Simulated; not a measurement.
# Te on the F site in LiF: how the atoms around it move

Te on the F site in LiF, a crystal with space group Fm3̄m: charge state +1, in a supercell of 54 atoms. The atoms were relaxed with PBEsol.

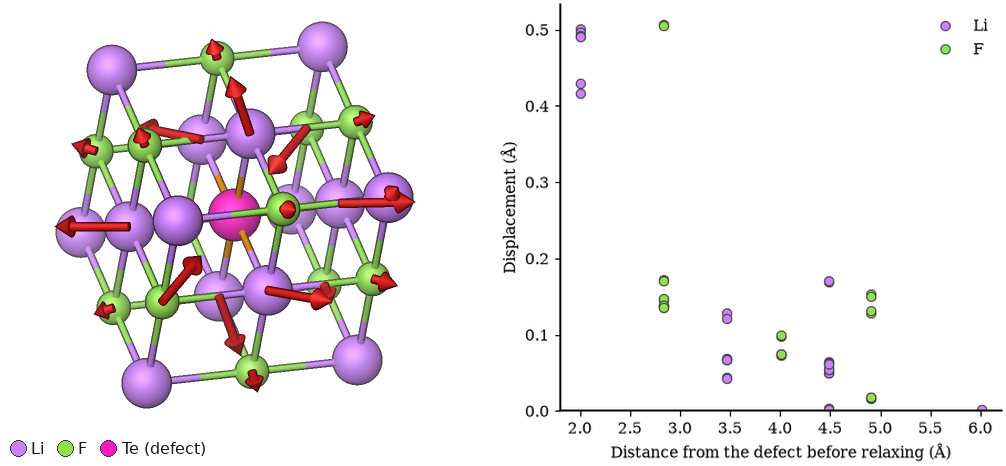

Left: the surroundings of the defect before relaxing, with arrows 3 times as long as the displacements. Right: how far each other atom moves.

The nearest neighbours of the Te atom are six Li. Their distance from it grows from 2.00 to 2.39 Å on average. Two F from farther out come as near as that, 2.33 Å away. The largest displacement of another atom is 0.51 Å; beyond 4.2 Å, half the shortest distance between a defect and its periodic image, no atom moves by more than 0.18 Å.

Run time: 97 s on 4 threads of Arm Neoverse V1, shared host (relaxation of atoms, PBEsol, Li27TeF26, 54 atoms, charge +1, k-mesh 1×1×1, cutoff 420 eV).
